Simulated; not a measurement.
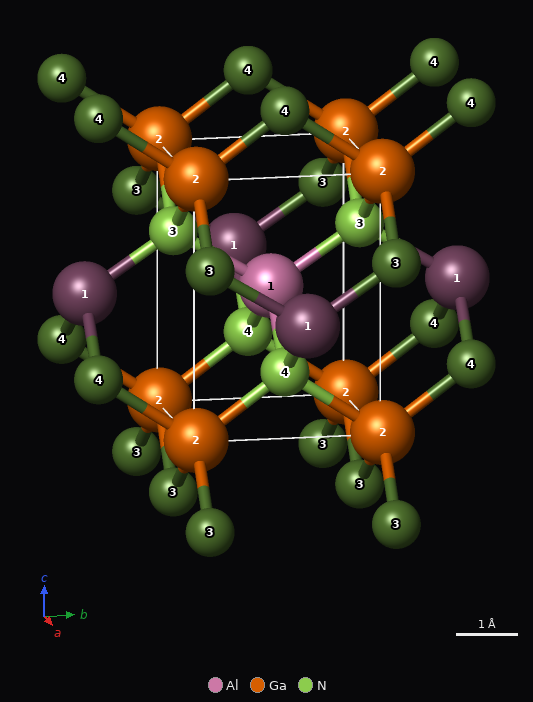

The structure as given in the input (ball-and-stick view of the cell of the calculation, seen slightly off an axis; neighbours outside the cell are drawn fainter; atoms are numbered from 1 in the order of the input). An atom can appear more than once, as a periodic image.

**AlGaN₂: geometry relaxation**

The run: geometry relaxation of AlGaN₂ (P1, 4 atoms in the cell). Method and program: DFT r2SCAN, scalar-relativistic, plane waves, PAW, no spin polarisation.

The structure derives from a Materials Project entry. It belongs to a series of runs on one base structure; here: all N atoms moved 0.1 A in one direction; relaxed back. Figures and captions count atoms from 1; the log counts them from 0 in places.

### The program's output
```
Warning: output.stress: scf.convergence.dr2_threshold = 1e-7 eV (the SCF's general default) is looser than the 4e-10 eV advised for a printed stress (1e-10 eV for each atom of the cell: 4). What an SCF threshold leaves in a stress goes as its square root, and in the free energy as the threshold itself, and one threshold admits the most on a small cell: of the crystals measured, under no hybrid functional and no lock of the moments, on runs that ended without the residual-converged pass, on stresses that held no estimate of that error, the worst erred by over 100 MPa in a component at 1e-7 eV an atom and by under 5 at 1e-10. Every solve of this run answers to scf.convergence.dr2_threshold, and the tensor of one is reported: a single SCF on the reported geometry and on this run's grids (its basis.xc_grid and basis.ecutrho_ratio typed), with scf.convergence.dr2_threshold at 4e-10 eV or tighter, prints it and tightens no other solve. Else set scf.convergence.dr2_threshold to 4e-10 eV or tighter. The threshold is an SCF's pass mark: one that does not reach it within its budget of iterations ends unconverged, or closes short of it on a stop that the run arms, and scf.convergence.dr2_threshold's page says what that costs each kind of run
Engine: dft, x86_64-unknown-linux-gnu
Pseudopotentials: kind: paw
Pseudopotential: Al, paw, valence charge 3, recommended cutoff 500 eV (meta_gga), Al.paw
Pseudopotential: Ga, paw, valence charge 13, recommended cutoff 500 eV (meta_gga), Ga.paw
Pseudopotential: N, paw, valence charge 5, recommended cutoff 500 eV (meta_gga), N.paw
Functional definition: r2SCAN
  parameter k0 = 0.174
  parameter k1 = 0.065
  parameter a1 = 4.9479
  exchange = r2scan_x(k0 = k0, k1 = k1, a1 = a1)
  correlation = r2scan_c
Crystal: 4 atoms, lattice volume = 43.562 Å³
Basis set: ecut = 500 eV, 1093 PW (Γ), exchange–correlation on 96×96×144 points (64 copies of the dense FFT grid, shifted against one another)
Bands: 17, of which v1, the nominal top of the filled ones, is band 13 counted from 1 (12 counted from 0)
Symmetry: 1 space group operations
Space group: P1 (ITA 1), of the structure as read, at distance tolerance 3.5e-5 Å
k-points: 196 of 384 (time reversal used)
Non-local potential: Al, projectors of the file, l = 0: 2, l = 1: 2, l = 2: 1
Non-local potential: Ga, projectors of the file, l = 0: 2, l = 1: 2, l = 2: 3, l = 3: 1
Non-local potential: N, projectors of the file, l = 0: 2, l = 1: 2, l = 2: 1
PAW form: soft (Blöchl's): semilocal exchange-correlation on the pseudo side does not see the compensation charge
PAW frozen core: Al, regenerated for the run's functional (the file was generated under x = pbe(κ = 0.804, μ = 0.2195149727645171), c = pbe(β = 0.06672455060314922))
PAW frozen core: Ga, regenerated for the run's functional (the file was generated under x = pbe(κ = 0.804, μ = 0.2195149727645171), c = pbe(β = 0.06672455060314922))
PAW frozen core: N, regenerated for the run's functional (the file was generated under x = pbe(κ = 0.804, μ = 0.2195149727645171), c = pbe(β = 0.06672455060314922))
PAW one-centre angular grid: Al, 302 points (default); XC on 160 Gauss nodes
PAW one-centre angular grid: Ga, 590 points (default); XC on 160 Gauss nodes
PAW one-centre angular grid: N, 302 points (default); XC on 160 Gauss nodes
Initial density: superposition of atomic densities (neutral atoms: chi_scale 0, normalization atom), corrected by the library's trained network
Initial wavefunctions: pseudopotential atomic-orbital guess
Functional: x = r2scan, c = r2scan; τ floored in thin density (d = 2e-4 eV/Å³)
SCF iter   1: F=—  HF=-5104.548398 eV  |F-HF|=—  |Δ(HF+E_count)|=         —  Δρ=9.81e-3  dr2=2.47e-2  dr2_τ=2.54e-1  ethr=1.77e-3  ⟨swp⟩=5.5  Hψ=17071  notcnv=0
preconditioner: auto → none  [insulator: Δε(μ)=3.175 eV  Ē_g=16.742 eV  σ=0.050 eV  W_gap=1.00  n_scr=14 (ndim 8)  ℏωp=28.7 eV  f_vac=0.000  D(μ)=0.00/eV (n_scr^D=0)  ε∞_Penn≈3.9]
SCF iter   2: F=—  HF=-5104.649218 eV  |F-HF|=—  |Δ(HF+E_count)|=   1.01e-1  Δρ=4.41e-3  dr2=4.71e-3  dr2_τ=1.88e-4  ethr=9.51e-5  ⟨swp⟩=2.2  Hψ=8275  notcnv=0
SCF iter   3: F=—  HF=-5104.649094 eV  |F-HF|=—  |Δ(HF+E_count)|=   1.24e-4  Δρ=2.68e-3  dr2=1.13e-3  dr2_τ=6.41e-5  ethr=1.81e-5  ⟨swp⟩=2.0  Hψ=6101  notcnv=0
SCF iter   4: F=—  HF=-5104.649094 eV  |F-HF|=—  |Δ(HF+E_count)|=   2.37e-7  Δρ=5.84e-4  dr2=1.66e-4  dr2_τ=4.94e-5  ethr=4.36e-6  ⟨swp⟩=2.0  Hψ=5499  notcnv=0
SCF iter   5: F=—  HF=-5104.649055 eV  |F-HF|=—  |Δ(HF+E_count)|=   3.89e-5  Δρ=1.31e-4  dr2=7.13e-6  dr2_τ=4.18e-7  ethr=6.39e-7  ⟨swp⟩=2.2  Hψ=5762  notcnv=0
SCF iter   6: F=—  HF=-5104.649054 eV  |F-HF|=—  |Δ(HF+E_count)|=   1.27e-6  Δρ=7.87e-5  dr2=2.81e-6  dr2_τ=1.64e-7  ethr=9.62e-9  ⟨swp⟩=5.8  Hψ=16401  notcnv=0
SCF iter   7: F=-5104.649053 eV  HF=-5104.649054 eV  |F-HF|=4.03e-7  |Δ(HF+E_count)|=   3.01e-7  Δρ=3.91e-5  dr2=6.91e-7  dr2_τ=1.05e-8  ethr=9.62e-9  ⟨swp⟩=5.0  Hψ=13916  notcnv=0
SCF 1 converged in 7 iterations: F = -5104.649053 eV  dr2 = 6.91e-7
  greatest PAW one-centre occupation: 0.995 electrons in one spin orbital (limit 2), on the Ga atom at site 1 (counted from 0), in its partial waves of l = 2
relax step   1: F+E_penalty+E_count = -5104.64905320 eV  Δ(F+E_penalty+E_count) = +0.000e0 eV  max|allowed force component| = 1.560e0 eV/Å  Δτ_max = 0.0000 Å  (7 SCF iters, dr2 threshold 2.50e-6 eV, accepted)
Initial density: handed on by an earlier stage of this run
Initial wavefunctions: those handed on with the density
iter 1 solved again at ethr=1.49e-5 eV; its pass at ethr=3.10e-3 eV (dr2=3.87e-3 eV) is discarded
SCF iter   1: F=—  HF=-5104.732503 eV  |F-HF|=—  |Δ(HF+E_count)|=         —  Δρ=3.66e-3  dr2=3.99e-3  dr2_τ=1.29e-2  ethr=1.49e-5  ⟨swp⟩=1.8  Hψ=12638  notcnv=0
preconditioner: auto → none  [insulator: Δε(μ)=3.273 eV  Ē_g=16.638 eV  σ=0.050 eV  W_gap=1.00  n_scr=14 (ndim 8)  ℏωp=28.7 eV  f_vac=0.000  D(μ)=0.00/eV (n_scr^D=0)  ε∞_Penn≈4.0]
SCF iter   2: F=—  HF=-5104.733219 eV  |F-HF|=—  |Δ(HF+E_count)|=   7.16e-4  Δρ=1.54e-3  dr2=5.58e-4  dr2_τ=4.35e-5  ethr=1.49e-5  ⟨swp⟩=3.0  Hψ=6627  notcnv=0
SCF iter   3: F=—  HF=-5104.733282 eV  |F-HF|=—  |Δ(HF+E_count)|=   6.31e-5  Δρ=8.35e-4  dr2=3.29e-4  dr2_τ=4.91e-5  ethr=2.15e-6  ⟨swp⟩=2.4  Hψ=5782  notcnv=0
SCF iter   4: F=—  HF=-5104.733216 eV  |F-HF|=—  |Δ(HF+E_count)|=   6.59e-5  Δρ=2.51e-4  dr2=1.30e-5  dr2_τ=1.38e-6  ethr=3.85e-7  ⟨swp⟩=4.9  Hψ=17735  notcnv=0
SCF iter   5: F=-5104.733223 eV  HF=-5104.733223 eV  |F-HF|=1.79e-7  |Δ(HF+E_count)|=   7.09e-6  Δρ=7.15e-5  dr2=1.58e-6  dr2_τ=2.07e-7  ethr=4.99e-8  ⟨swp⟩=5.8  Hψ=13852  notcnv=0
SCF 2 converged in 5 iterations: F = -5104.733223 eV  dr2 = 1.58e-6
relax step   2: F+E_penalty+E_count = -5104.73322324 eV  Δ(F+E_penalty+E_count) = -8.417e-2 eV  max|allowed force component| = 1.022e0 eV/Å  Δτ_max = 0.0168 Å  (5 SCF iters, dr2 threshold 1.00e-4 eV, accepted)
SCF iter   1: F=—  HF=-5104.802783 eV  |F-HF|=—  |Δ(HF+E_count)|=         —  Δρ=8.94e-3  dr2=2.14e-2  dr2_τ=6.87e-2  ethr=8.10e-4  ⟨swp⟩=3.7  Hψ=12162  notcnv=0
preconditioner: auto → none  [insulator: Δε(μ)=3.358 eV  Ē_g=16.648 eV  σ=0.050 eV  W_gap=1.00  n_scr=14 (ndim 8)  ℏωp=28.7 eV  f_vac=0.000  D(μ)=0.00/eV (n_scr^D=0)  ε∞_Penn≈4.0]
SCF iter   2: F=—  HF=-5104.807827 eV  |F-HF|=—  |Δ(HF+E_count)|=   5.04e-3  Δρ=3.78e-3  dr2=3.09e-3  dr2_τ=2.07e-4  ethr=8.22e-5  ⟨swp⟩=3.0  Hψ=8233  notcnv=0
SCF iter   3: F=—  HF=-5104.808272 eV  |F-HF|=—  |Δ(HF+E_count)|=   4.44e-4  Δρ=1.95e-3  dr2=1.78e-3  dr2_τ=2.52e-4  ethr=1.19e-5  ⟨swp⟩=2.6  Hψ=6545  notcnv=0
SCF iter   4: F=—  HF=-5104.807927 eV  |F-HF|=—  |Δ(HF+E_count)|=   3.45e-4  Δρ=5.98e-4  dr2=7.84e-5  dr2_τ=8.80e-6  ethr=6.84e-6  ⟨swp⟩=2.0  Hψ=4352  notcnv=0
SCF iter   5: F=—  HF=-5104.807962 eV  |F-HF|=—  |Δ(HF+E_count)|=   3.54e-5  Δρ=1.43e-4  dr2=5.14e-6  dr2_τ=2.89e-7  ethr=2.51e-7  ⟨swp⟩=6.0  Hψ=15536  notcnv=0
SCF iter   6: F=-5104.807966 eV  HF=-5104.807966 eV  |F-HF|=1.74e-7  |Δ(HF+E_count)|=   3.80e-6  Δρ=3.79e-5  dr2=4.49e-7  dr2_τ=3.64e-8  ethr=1.98e-8  ⟨swp⟩=4.9  Hψ=13070  notcnv=0
SCF 3 converged in 6 iterations: F = -5104.807966 eV  dr2 = 4.49e-7
relax step   3: F+E_penalty+E_count = -5104.80796579 eV  Δ(F+E_penalty+E_count) = -7.474e-2 eV  max|allowed force component| = 7.290e-3 eV/Å  Δτ_max = 0.0365 Å  (6 SCF iters, dr2 threshold 6.52e-5 eV, accepted)
iter 1 solved again at ethr=1.73e-9 eV; its pass at ethr=3.10e-3 eV (dr2=4.49e-7 eV) is discarded
SCF iter   1: F=—  HF=-5104.807966 eV  |F-HF|=—  |Δ(HF+E_count)|=         —  Δρ=3.79e-5  dr2=4.49e-7  dr2_τ=3.64e-8  ethr=1.73e-9  ⟨swp⟩=1.0  Hψ=11372  notcnv=0
preconditioner: auto → none  [insulator: Δε(μ)=3.369 eV  Ē_g=16.645 eV  σ=0.050 eV  W_gap=1.00  n_scr=14 (ndim 8)  ℏωp=28.7 eV  f_vac=0.000  D(μ)=0.00/eV (n_scr^D=0)  ε∞_Penn≈4.0]
SCF iter   2: F=-5104.807966 eV  HF=-5104.807966 eV  |F-HF|=2.39e-8  |Δ(HF+E_count)|=   2.81e-8  Δρ=1.78e-5  dr2=8.91e-8  dr2_τ=1.27e-8  ethr=3.85e-10  ⟨swp⟩=3.0  Hψ=14238  notcnv=0
SCF 4 converged in 2 iterations: F = -5104.807966 eV  dr2 = 8.91e-8
relax step   4: F+E_penalty+E_count = -5104.80796591 eV  Δ(F+E_penalty+E_count) = -1.226e-7 eV  max|allowed force component| = 7.379e-3 eV/Å  Δτ_max = 0.0000 Å  (2 SCF iters, accepted)
iter 1 solved again at ethr=3.43e-10 eV; its pass at ethr=3.10e-3 eV (dr2=8.91e-8 eV) is discarded
SCF iter   1: F=—  HF=-5104.807966 eV  |F-HF|=—  |Δ(HF+E_count)|=         —  Δρ=1.78e-5  dr2=8.92e-8  dr2_τ=1.27e-8  ethr=3.43e-10  ⟨swp⟩=1.0  Hψ=15888  notcnv=0
SCF iter   2: F=-5104.807966 eV  HF=-5104.807966 eV  |F-HF|=6.31e-9  |Δ(HF+E_count)|=   4.16e-9  Δρ=8.59e-6  dr2=2.29e-8  dr2_τ=3.10e-9  ethr=3.43e-10  ⟨swp⟩=4.0  Hψ=11326  notcnv=0
SCF 5 converged in 2 iterations: F = -5104.807966 eV  dr2 = 2.29e-8
```

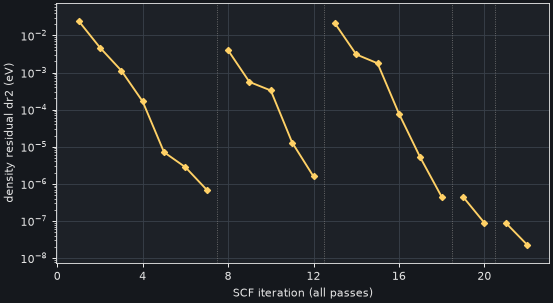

Convergence of the self-consistent field: density residual dr2 against the SCF iteration. Dotted lines part the SCF passes that the log prints in full.

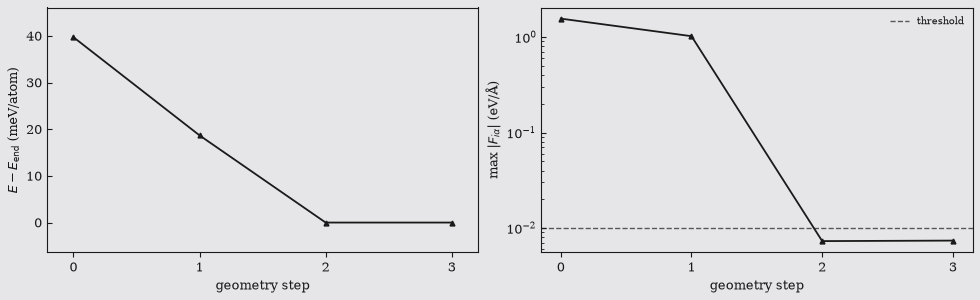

Progress of the relaxation, step by step (the first geometry is step 0 here and step 1 in the log).

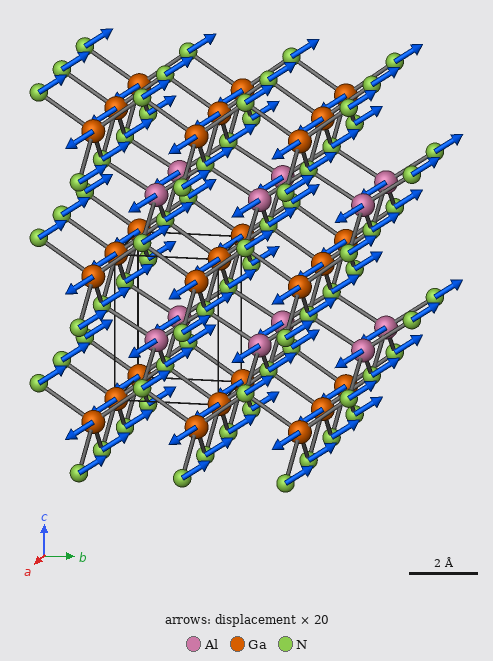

The starting structure with the displacements as blue arrows, magnified 20 times (ball-and-stick view of the cell of the calculation, repeated 2 × 3 × 2, with bonded neighbours outside it, seen slightly off an axis). After 3 geometry steps the energy has fallen by 39.7 meV per atom. The largest force component goes from 1.6 to 0.0074 eV/Å. The largest moves, 0.050 Å, are those of Al1, Ga2, N3 and N4. By element the largest moves are N 0.050 Å, Ga 0.050 Å, Al 0.050 Å. The lattice vectors keep their values. Distances before and after: Ga2–N4 1.852 → 1.948 Å, Al1–N3 1.796 → 1.892 Å, Ga2–N3 2.002 → 1.948 Å, Al1–N4 1.945 → 1.892 Å. Among the angles that change: Al1–N3–Ga2 105.6° → 109.3°, N3–Al1–N4 111.9° → 108.2°, N3–Al1–N4 104.5° → 108.2°. The space group (tolerance 0.01 Å) goes from P1 (No. 1) to P-4m2 (No. 115). (Atoms are counted from 1 in the order of the input.)

```
SCF converged after 2 iterations
Free energy (F): -5104.807966 eV
Harris-Foulkes:  -5104.807966 eV  (|F-HF|=6.31e-9)
Internal energy: -5104.807966 eV  (E = F + TS)
E sigma→0 (E₀):  -5104.807966 eV
Fermi energy:    9.856585 eV
--- Per-component energies (eV) ---
  E_band       = -12.152192
  E_kinetic    = 407.547680
  E_local      = -2470.769427  (includes V_loc(G=0)·N_el)
  E_nonlocal   = 530.697320
  E_hartree    = 1122.301373
  E_xc         = -220.607048
  E_vxc        = -262.771681  (∫ρ·V_xc dr)
  E_paw        = -2739.689907  (= ΣΔE_a)
  E_vpaw       = -475.706008  (= ΣTr[D̂ρ^β])
  E_aug_tail   = -0.000015  (compensation charges beyond the density's cutoff)
  E_vtau       = 14.247479  (kinetic-family band-sum trace: ∫τ·v_τ [+ j·A + Jᵃ·Aᵃ] dr)
  E_ewald      = -1733.515636
  E_core_change = -0.772307  (= ΣΔE_core)
  E_smearing   = -0.000000  (= −TS)
  E_closure    = 0.000000  (closes the sum)
  Σ components = -5104.807966   (vs F -5104.807966, Δ=0.00e0)
--- Forces (eV/Å), atoms counted from 1 ---
  atom   1  Al     0.00236581     0.00074207    -0.00719493
  atom   2  Ga     0.00023140    -0.00168585     0.00596707
  atom   3  N     -0.00064773    -0.00032234     0.00480210
  atom   4  N     -0.00202043     0.00147717    -0.00342977
  max |Σ_I F_I| component: 2.11e-4 eV/Å
--- Stress (GPa, compression-positive) ---
        0.002722       0.000011       0.005770
        0.000011       0.005803       0.003126
        0.005770       0.003124       0.009607
  P = ⅓ Tr σ = 0.0060 GPa (0.060 kbar)
--- Band table (eV; the first three rows and the last of 196) ---
  k-point 0: bands = ["-8.1273", "-6.5654", "-5.2176", "-5.2174", "-5.1508", "-4.9974", "-4.1006", "2.5624", "5.7773", "5.7784", "7.9580", "8.1717", "8.1720", "11.5408", "12.2609", "16.5610", "20.2798"]
  k-point 1: bands = ["-8.0093", "-6.6186", "-5.2195", "-5.2193", "-5.1476", "-4.9974", "-4.3136", "2.8850", "5.9014", "5.9027", "7.3829", "7.9898", "7.9902", "12.1037", "12.6965", "16.7108", "19.8062"]
  k-point 2: bands = ["-7.6903", "-6.8059", "-5.2233", "-5.2231", "-5.1352", "-4.9973", "-4.7195", "3.6521", "6.2389", "6.2407", "6.3091", "7.5400", "7.5410", "13.2151", "13.6589", "17.0122", "18.6563"]
  k-point 195: bands = ["-6.5805", "-6.5783", "-5.2001", "-5.0502", "-5.0155", "-3.8231", "-3.8222", "2.9570", "3.7599", "4.1479", "4.8246", "4.9317", "4.9322", "14.9567", "14.9597", "17.8310", "19.8842"]
--- Relaxed structure (4 steps of the walk, 4 accepted, 0 SCFs on fresh bases) ---
  F+E_penalty+E_count = -5104.80796591 eV   max|allowed force component| = 7.379e-3 eV/Å
  atoms:
    - { symbol: Al, position: [0.4999703285671194, 0.49998344569692355, 0.5000504865562563] }
    - { symbol: Ga, position: [1.1293767041635268e-6, 3.357496251002361e-5, -4.002792613889856e-5] }
    - { symbol: N, position: [0.5000116676591908, -4.6920479518954656e-6, 0.7390458507503561] }
    - { symbol: N, position: [1.6874396985765273e-5, 0.4999876713885184, 0.26094369061952644] }
```

### Trajectory as extended XYZ (Å, eV, eV/Å), 4 frames, from step=1 to step=4
```
4
Lattice="3.1385 0.0000 0.0000 0.0000 3.1385 0.0000 0.0000 0.0000 4.4224" Properties=species:S:1:pos:R:3:forces:R:3 step=1 energy=-5104.64905
Al    1.5562    1.6097    2.2375    0.3191  -1.5602  -0.9480
Ga   -0.0130    0.0405    0.0263    0.2397  -1.2569  -0.8882
N     1.5823   -0.0405    3.2422   -0.2596   1.4894   0.9273
N     0.0130    1.5288    1.1276   -0.2993   1.3277   0.9090
4
Lattice="3.1385 0.0000 0.0000 0.0000 3.1385 0.0000 0.0000 0.0000 4.4224" Properties=species:S:1:pos:R:3:forces:R:3 step=2 energy=-5104.73322
Al    1.5612    1.5958    2.2305    0.2327  -1.0213  -0.6466
Ga   -0.0099    0.0301    0.0176    0.1866  -0.8224  -0.5511
N     1.5772   -0.0308    3.2503   -0.1855   1.0110   0.6022
N     0.0100    1.5434    1.1351   -0.2343   0.8342   0.5966
4
Lattice="3.1385 0.0000 0.0000 0.0000 3.1385 0.0000 0.0000 0.0000 4.4224" Properties=species:S:1:pos:R:3:forces:R:3 step=3 energy=-5104.80797
Al    1.5692    1.5692    2.2114    0.0024   0.0007  -0.0071
Ga    0.0000    0.0001   -0.0002   -0.0001  -0.0006   0.0065
N     1.5693    0.0000    3.2683   -0.0006  -0.0002   0.0049
N     0.0001    1.5692    1.1540   -0.0021   0.0014  -0.0035
4
Lattice="3.1385 0.0000 0.0000 0.0000 3.1385 0.0000 0.0000 0.0000 4.4224" Properties=species:S:1:pos:R:3:forces:R:3 step=4 energy=-5104.80797
Al    1.5692    1.5692    2.2114    0.0024   0.0008  -0.0073
Ga    0.0000    0.0001   -0.0002    0.0001  -0.0014   0.0062
N     1.5693    0.0000    3.2683   -0.0006  -0.0003   0.0048
N     0.0001    1.5692    1.1540   -0.0020   0.0014  -0.0034
```

This output came from the following input.

### Input
```yaml
crystal:
  lattice:
    - [3.13852642, 0.0, 0.0]
    - [0.0, 3.13852642, 0.0]
    - [0.0, 0.0, 4.4223567276]
  atoms:
    - { symbol: Al, position: [0.4958469305, 0.512895652, 0.5059484296] }
    - { symbol: Ga, position: [-0.0041530695, 0.012895652, 0.0059484296] }
    - { symbol: "N", position: [0.5041530695, -0.012895652, 0.7331347409] }
    - { symbol: "N", position: [0.0041530695, 0.487104348, 0.2549683999] }
basis:
  ecutwfc: 500
kpoints:
  mp_grid: { grid: [8, 8, 6] }
hamiltonian:
  xc: r2scan
scf:
  occupations: { method: gaussian, width: 0.05 }
output:
  forces: true
  stress: true
  eigenvalues: true
relax:
  adjacent_minimum: "off"
  f_tol: 0.01
  max_steps: 80
```

Launch command:
```bash
dft run input.yaml --threads 2 --pin off --max-ram 5120MiB --backend cpu --events-out ev --progress --plain --runs-dir out
```

### Results in brief

```csv
quantity,value
outcome,converged
space group (tolerance 0.01 Å),P1 (1) → P-4m2 (115)
electrons treated,26
free energy,−5104.8080 eV
Fermi energy,9.857 eV
gap on the k-point mesh,3.37 eV
pressure,0.01 GPa
final volume,43.56 Å³
largest force (length of the vector) at the end,0.008 eV/Å
final cell,"a = 3.139 Å, b = 3.139 Å, c = 4.422 Å, α = 90.00°, β = 90.00°, γ = 90.00°"
hardware,"2 threads of Intel Xeon @ 2.50GHz (Skylake/Cascade Lake), 32 GiB of memory available, shared host"
wall time,65 s (CPU time 2.1 min)
peak memory,0.65 GiB
```

### Remarks

The program warns: the SCF threshold is looser than advised for the printed stress.
